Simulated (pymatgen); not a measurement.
# Li₂MnO₂ seen with X-rays and with neutrons

Li₂MnO₂, orthorhombic, space group Immm (No. 71); a = 3.038 Å, b = 3.640 Å and c = 10.068 Å (computed by DFT). The two patterns below are simulations from the same structure, for Cu Kα radiation (1.5418 Å) and neutrons of 1.594 Å (without magnetic scattering). The axis d doesn’t depend on the wavelength, so lines of the same planes stand at the same place.

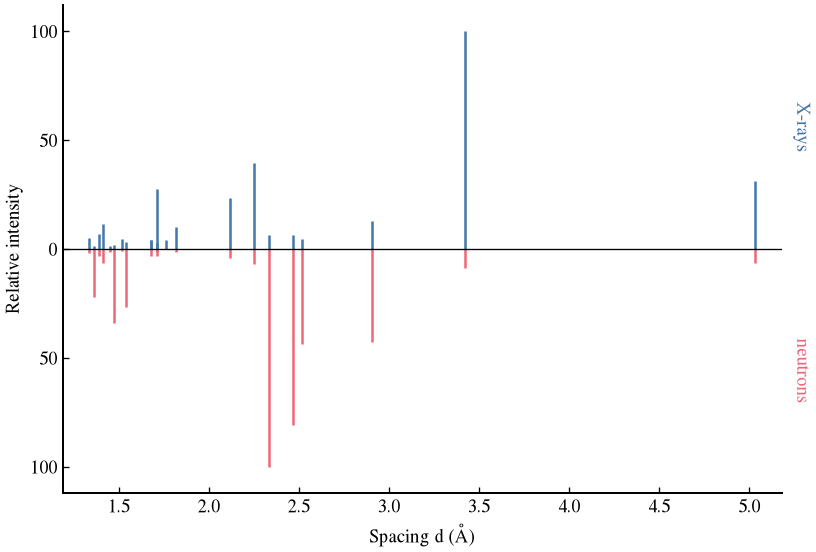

In the range that both cover, (011) (d = 3.424 Å) is the strongest line with X-rays and (110) (d = 2.332 Å) with neutrons. (110) goes from 6 % with X-rays to 100 % with neutrons. (011) goes from 100 % with X-rays to 9 % with neutrons. X-rays scatter from electrons, so Mn with 25 of them outweighs Li with 3, and the atoms' scattering falls off towards small d. Neutrons scatter from nuclei, without such a fall-off, and with scattering lengths that have nothing to do with the number of electrons: −3.7 fm for Mn, 5.8 fm for O and −1.9 fm for Li. The negative sign of Mn and Li means a phase opposite to that of the other nuclei. The X-ray pattern was computed with B factors of 1.4 to 2.0 Å², the neutron pattern with the atoms at rest. Both patterns are scaled to their strongest line in the range shown; lines under about 1 % are missing. The structure is taken as given: this run doesn't tell whether it is the form that the compound takes at room conditions.

Wall times of the underlying runs (pymatgen, Li2MnO2), all on 1 thread of Arm Neoverse V1, shared host:

| run | wall time |
| --- | --- |
| X-ray powder pattern | 1.5 s |
| neutron powder pattern | 1.5 s |
